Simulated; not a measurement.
CH$_{6}$BClSn: single-point calculation

System: CH$_{6}$BClSn, SMILES ClB[CH2][SnH3].
Method: RKS wB97M-V/def2-TZVPP.

The geometry comes from this level: PBE0-D4/def2-TZVP. Figures and captions count atoms from 1; the log counts them from 0 in places.

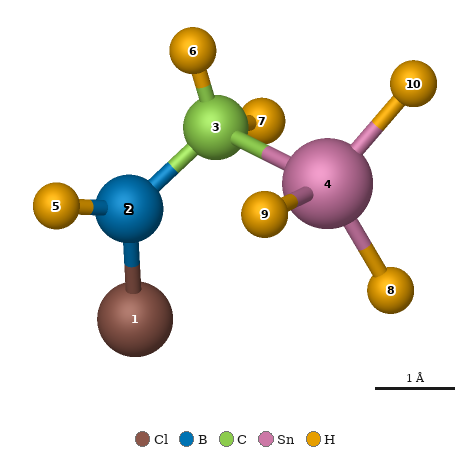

*The structure (ball-and-stick view, seen at a tilt; atoms are numbered from 1 in the order of the input). Sticks mark near contacts.*

Bond lengths as drawn: B–C 1.52 Å, B–Cl 1.76 Å, B–H 1.19 Å, C–H 1.09 Å, C–Sn 2.18 Å and H–Sn 1.70 to 1.71 Å.

Input file
```yaml
crystal:
  periodic: [false, false, false]
  atoms:
    - {symbol: Cl, position_ang: [-1.958496, 1.468929, -1.282235]}
    - {symbol: B, position_ang: [-1.218637, 0.952410, 0.231435]}
    - {symbol: C, position_ang: [0.291660, 0.843828, 0.364299]}
    - {symbol: Sn, position_ang: [0.747777, -1.198696, -0.260148]}
    - {symbol: H, position_ang: [-1.974979, 0.634662, 1.099486]}
    - {symbol: H, position_ang: [0.665431, 0.891364, 1.388365]}
    - {symbol: H, position_ang: [0.885224, 1.464611, -0.308146]}
    - {symbol: H, position_ang: [0.540353, -1.319602, -1.945937]}
    - {symbol: H, position_ang: [-0.269182, -2.304109, 0.546407]}
    - {symbol: H, position_ang: [2.373948, -1.484599, 0.169475]}
basis:
  gaussian: {orbitals: def2-TZVPP}
hamiltonian: {xc: {name: wB97M-V}}
output: {forces: true, orbitals: {seedname: orbitals}}
```

Run on 4 threads of Arm Neoverse V1, 23 GiB of memory available, shared host.

Launched with:
```bash
dft run in.yaml --threads 4 --pin off --events-out ev --progress --plain --max-ram 10444MiB
```

The program's output
```
Functional definition: wB97M-V
  name "wB97M-V"
  cite "Mardirossian & Head-Gordon, J. Chem. Phys. 144, 214110 (2016) doi:10.1063/1.4952647"
  cite "Becke, J. Chem. Phys. 107, 8554 (1997) doi:10.1063/1.475007"
  cite "Vydrov & Van Voorhis, J. Chem. Phys. 133, 244103 (2010) doi:10.1063/1.3521275"
  # Of w^i u^j: cxij and so on, Table III.
  parameter omega = 0.3/bohr
  parameter cx = 0.15
  parameter cx01 = 1.007
  parameter cx10 = 0.259
  parameter css00 = 0.443
  parameter css04 = -1.437
  parameter css10 = -4.535
  parameter css20 = -3.390
  parameter css43 = 4.278
  parameter cos00 = 1.000
  parameter cos10 = 1.358
  parameter cos20 = 2.924
  parameter cos21 = -8.812
  parameter cos60 = -1.390
  parameter cos61 = 9.142
  parameter b = 6.0
  parameter c = 0.01
  gx(w, u) = 1 - cx + cx01*u + cx10*w
  gss(w, u) = css00 + css04*u^4 + css10*w + css20*w^2 + css43*w^4*u^3
  gos(w, u) = cos00 + cos10*w + (cos20 + cos21*u)*w^2 + (cos60 + cos61*u)*w^6
  exchange = spin_sum(e_x_unif_sr(omega)*gx(b97_w, b97_u_x)) + cx*exact_x_sr(omega) + exact_x_lr(omega)
  correlation = spin_sum(e_c_pw_mod_same_spin*gss(b97_w, b97_u_same))
      + integral(e_c_pw_mod_opposite_spin*gos(b97_w_opposite, b97_u_opposite)) + vv10(b, c)
1445 factors; their error is unknown
335 factors; integrals over basis functions are off by at most 1.2e-5 eV
mean field evaluation 1: about -20159.8308 eV, gradient 4.1e1 eV
mean field evaluation 2: about -20160.9314 eV, gradient 3.4e1 eV
mean field evaluation 4: about -20163.6285 eV, gradient 1.3e0 eV
mean field evaluation 8: about -20163.6858 eV, gradient 3.9e-1 eV
mean field evaluation 16: about -20163.6860 eV, gradient 4.4e-5 eV
mean field -20163.68602917 eV, -741.0017941348 hartree, gradient 4.4e-5 eV, S^2 0.000000; 0 other end points of the search recorded, 0 dependent functions left out
the calculation of the forces begins
reference -20163.68609277 eV, -741.0017964721 hartree; 28, 28 occupied and 210, 210 virtual orbitals, 1445 factors
Total energy: -20163.68609277 eV, -741.0017964721 hartree
Atom 0 at    -1.958496     1.468929    -1.282235 Å, force    -0.032278     0.021443    -0.095762 eV/Å
Atom 1 at    -1.218637     0.952410     0.231435 Å, force    -0.066600    -0.046909     0.200357 eV/Å
Atom 2 at     0.291660     0.843828     0.364299 Å, force     0.114098    -0.061007     0.013406 eV/Å
Atom 3 at     0.747777    -1.198696    -0.260148 Å, force     0.027055    -0.039148    -0.010435 eV/Å
Atom 4 at    -1.974979     0.634662     1.099486 Å, force     0.098652     0.035175    -0.104774 eV/Å
Atom 5 at     0.665431     0.891364     1.388365 Å, force    -0.033867     0.012139    -0.080103 eV/Å
Atom 6 at     0.885224     1.464611    -0.308146 Å, force    -0.061289    -0.026630     0.052767 eV/Å
Atom 7 at     0.540353    -1.319602    -1.945937 Å, force     0.010565     0.010360     0.109697 eV/Å
Atom 8 at    -0.269182    -2.304109     0.546407 Å, force     0.062504     0.075339    -0.051958 eV/Å
Atom 9 at     2.373948    -1.484599     0.169475 Å, force    -0.118840     0.019238    -0.033196 eV/Å
Dipole moment:     0.323613    -0.114142     0.162988 e Å
```

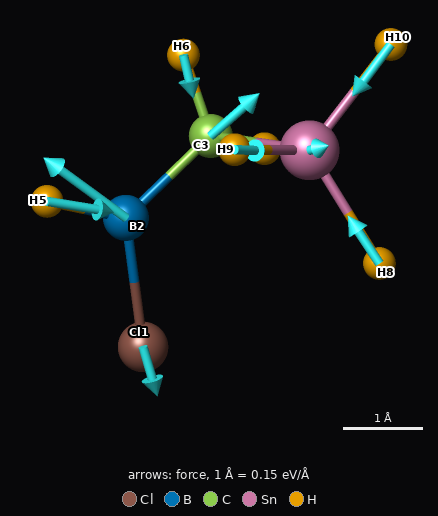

*Forces on the atoms as teal arrows (ball-and-stick view, seen at a tilt; atoms are numbered from 1 in the order of the input).*

The largest act on B2 (0.22 eV/Å); H5 (0.15 eV/Å); C3 (0.13 eV/Å); H10 (0.12 eV/Å), among others. The geometry is not a stationary point of this energy.

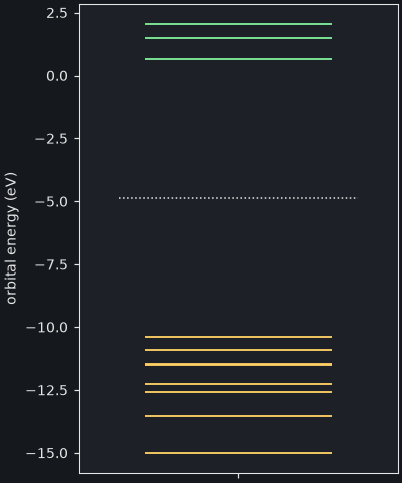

*Orbital energies near the frontier; the dotted line parts filled from empty levels, and levels within 0.02 eV of each other stand side by side.*

Highest filled −10.40 eV, lowest empty 0.64 eV, 11.04 eV apart.

Results in brief

| quantity | value |
| --- | --- |
| outcome | converged |
| total energy | −20163.6861 eV |
| SCF solution under orbital rotations | stable |
| HOMO | −10.40 eV |
| LUMO | 0.64 eV |
| largest force (length of the vector) | 0.216 eV/Å |
| dipole moment | 1.82 D |
| wall time | 12 s (CPU time 43 s) |
| peak memory | 0.89 GiB |
